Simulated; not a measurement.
# Ca2As2O7: one candidate structure

Where does Ca2As2O7 go from the start given, structure listed in a database for this formula (C2/m, No. 12)?

Method: DFT PBE, scalar-relativistic, plane waves, PAW.

## Step 1: The structure to begin with

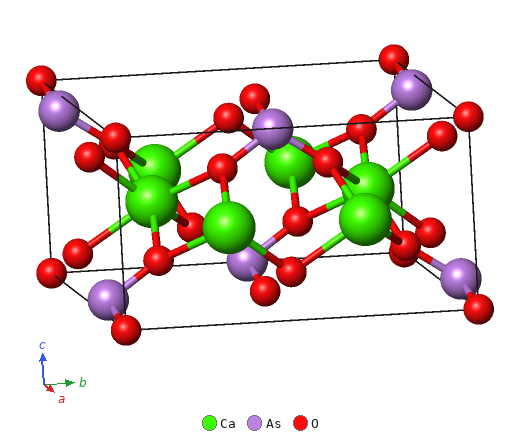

The starting structure, seen slightly off an axis (calcium green, arsenic purple, oxygen red). Atoms on the faces are drawn again on the opposite ones. The cell drawn here is the conventional one.

As a file:

```xyz
11
Lattice="3.5342 -4.6773 0.0000 3.5342 4.6773 0.0000 -0.9759 0.0000 4.8285" Properties=species:S:1:pos:R:3 pbc="T T T"
Ca    3.0462   -1.8075    2.4143
Ca    3.0462    1.8075    2.4143
As    5.3805    0.0000    0.4371
As    0.7119    0.0000    4.3914
O     5.1447   -1.3993    1.3364
O     0.9477   -1.3993    3.4921
O     0.9477    1.3993    3.4921
O     5.1447    1.3993    1.3364
O     0.0000    0.0000    0.0000
O     3.5998    0.0000    3.7965
O     2.4926    0.0000    1.0320
```

## Step 2: A first look at the start

input.yaml

```yaml
crystal:
  lattice:
    - [3.5341540076, -4.6772948898, 0.0]
    - [3.5341540076, 4.6772948898, 0.0]
    - [-0.9759030839, 0.0, 4.8285130613]
  atoms:
    - { symbol: Ca, position: [0.69322466, 0.30677534, 0.5] }
    - { symbol: Ca, position: [0.30677534, 0.69322466, 0.5] }
    - { symbol: As, position: [0.77371285, 0.77371285, 0.09052029] }
    - { symbol: As, position: [0.22628715, 0.22628715, 0.90947971] }
    - { symbol: O, position: [0.91564369, 0.61648008, 0.27677045] }
    - { symbol: O, position: [0.38351992, 0.08435631, 0.72322955] }
    - { symbol: O, position: [0.08435631, 0.38351992, 0.72322955] }
    - { symbol: O, position: [0.61648008, 0.91564369, 0.27677045] }
    - { symbol: O, position: [0.0, 0.0, 0.0] }
    - { symbol: O, position: [0.6178422, 0.6178422, 0.78626192] }
    - { symbol: O, position: [0.3821578, 0.3821578, 0.21373808] }
basis:
  ecutwfc: 420
kpoints:
  mp_grid: { grid: [4, 4, 4] }
hamiltonian:
  xc: pbe
scf:
  occupations: { method: gaussian, width: 0.1 }
  lower_state_search: "off"
output:
  forces: true
  stress: true
  eigenvalues: true
```

Launch:

```bash
dft run input.yaml --threads 1 --pin off --max-ram 2560MiB --backend cpu --events-out ev --progress --plain --runs-dir out
```

The log of the run:

```text
[... 36 lines left out ...]
SCF 1 converged in 7 iterations: F = -17323.476066 eV  dr2 = 2.09e-8
SCF converged after 7 iterations
Free energy (F): -17323.476066 eV
Harris-Foulkes:  -17323.476066 eV  (|F-HF|=1.77e-8)
Internal energy: -17323.476066 eV  (E = F + TS)
E sigma→0 (E₀):  -17323.476066 eV
Fermi energy:    6.611050 eV
--- Per-component energies (eV) ---
  E_band       = -994.566636
  E_kinetic    = 1995.093178
  E_local      = -8949.013458  (includes V_loc(G=0)·N_el)
  E_nonlocal   = -863.206100
  E_hartree    = 3961.359426
  E_xc         = -948.717403
  E_vxc        = -1159.668957  (∫ρ·V_xc dr)
  E_paw        = -6510.083449  (= ΣΔE_a)
  E_vpaw       = 59.491219  (= ΣTr[D̂ρ^β])
  E_aug_tail   = 0.017187  (compensation charges beyond the density's cutoff)
  E_ewald      = -6008.925447
  E_smearing   = -0.000000  (= −TS)
  E_closure    = -0.000000  (closes the sum)
  Σ components = -17323.476066   (vs F -17323.476066, Δ=0.00e0)
--- Forces (eV/Å), atoms counted from 1 ---
  atom   1  Ca    -0.00000000    -0.02738881     0.00000000
  atom   2  Ca     0.00000000     0.02738881     0.00000000
  atom   3  As    -0.14392847    -0.00000000     0.11610649
  atom   4  As     0.14392847     0.00000000    -0.11610649
  atom   5  O     -0.04144233    -0.33418408     0.18512329
  atom   6  O      0.04144233    -0.33418408    -0.18512329
  atom   7  O      0.04144233     0.33418408    -0.18512329
  atom   8  O     -0.04144233     0.33418408     0.18512329
  atom   9  O      0.00000000    -0.00000000     0.00000000
  atom  10  O     -0.14541007     0.00000000    -0.34037076
  atom  11  O      0.14541007    -0.00000000     0.34037076
  max |Σ_I F_I| component: 2.78e-17 eV/Å
--- Stress (GPa, compression-positive) ---
        3.689275      -0.000000      -0.180664
       -0.000000       3.293168      -0.000000
       -0.180663      -0.000000       3.384644
  P = ⅓ Tr σ = 3.4557 GPa (34.557 kbar)
--- Band table (eV; the first three rows and the last of 24) ---
  k-point 0: bands = ["-32.5564", "-32.5321", "-30.8417", "-30.8273", "-30.7616", "-30.7607", "-30.7605", "-30.7587", "-30.6674", "-30.6665", "-30.6589", "-30.6582", "-14.8226", "-14.0643", "-13.9822", "-13.9701", "-13.7698", "-13.7374", "-13.6155", "-13.3476", "-12.4985", "-11.6121", "-11.5541", "-11.4962", "-11.4300", "-4.6225", "-2.3634", "-0.4968", "0.4910", "0.5350", "0.8582", "0.8938", "1.9466", "2.2658", "2.6998", "3.1081", "3.2750", "3.5521", "3.6961", "3.7038", "3.9345", "4.0089", "4.2695", "4.3605", "4.4348", "4.7213", "8.4793", "11.3318", "11.3415", "11.9357", "12.0798", "12.5482", "12.5588", "12.5899", "12.6698"]
  k-point 1: bands = ["-32.5563", "-32.5320", "-30.8417", "-30.8273", "-30.7616", "-30.7607", "-30.7605", "-30.7587", "-30.6674", "-30.6665", "-30.6589", "-30.6581", "-14.8932", "-14.1351", "-14.0544", "-13.8138", "-13.7339", "-13.6264", "-13.6178", "-13.2873", "-12.3986", "-11.7385", "-11.6452", "-11.6189", "-11.4168", "-4.6614", "-2.0668", "-0.5750", "0.3690", "0.6584", "0.7023", "1.0992", "1.9320", "2.4255", "2.6895", "3.1159", "3.2531", "3.3469", "3.4650", "3.7381", "3.8455", "4.0354", "4.0995", "4.4416", "4.5955", "4.6137", "9.0862", "10.9997", "11.6913", "12.2835", "12.3123", "12.4774", "12.5456", "12.6858", "12.8091"]
  k-point 2: bands = ["-32.5562", "-32.5319", "-30.8417", "-30.8273", "-30.7616", "-30.7607", "-30.7605", "-30.7587", "-30.6674", "-30.6666", "-30.6588", "-30.6581", "-14.9504", "-14.2179", "-14.0448", "-13.7299", "-13.6657", "-13.6201", "-13.5684", "-13.2021", "-12.2026", "-11.9120", "-11.8622", "-11.6753", "-11.4069", "-4.6960", "-1.7107", "-0.6386", "0.2761", "0.3765", "0.8909", "1.2763", "1.9903", "2.5262", "2.6295", "2.9660", "3.3222", "3.3245", "3.3664", "3.4440", "3.7606", "4.0494", "4.1659", "4.3924", "4.5871", "4.7428", "9.7337", "10.6641", "12.2713", "12.3262", "12.3661", "12.5515", "12.6111", "12.8775", "12.9660"]
  k-point 23: bands = ["-32.5469", "-32.5413", "-30.8416", "-30.8273", "-30.7617", "-30.7606", "-30.7605", "-30.7587", "-30.6674", "-30.6665", "-30.6589", "-30.6581", "-14.8497", "-14.0819", "-14.0233", "-13.8228", "-13.7080", "-13.6485", "-13.6483", "-13.5250", "-12.3020", "-11.7865", "-11.6224", "-11.4981", "-11.4536", "-4.6332", "-2.0899", "-0.7578", "0.3036", "0.4051", "0.6311", "1.1648", "1.7887", "2.6578", "2.9165", "3.1338", "3.2588", "3.2840", "3.7860", "3.8157", "3.8558", "4.0902", "4.2202", "4.5334", "4.5608", "4.5981", "9.5363", "10.9617", "11.6946", "11.9951", "12.3589", "12.5658", "12.8008", "12.8099", "12.9699"]
```

It took 11 s on 1 thread of Arm Neoverse V2, shared host; peak memory 0.47 GiB.

The probe gives pressure 3.5 GPa, largest force 0.38 eV/Å, gap on this mesh 3.74 eV. By this gap the next run takes a mesh of 4×4×6 and a smearing of 0.02 eV.

(Continued in part 2 of 3.)
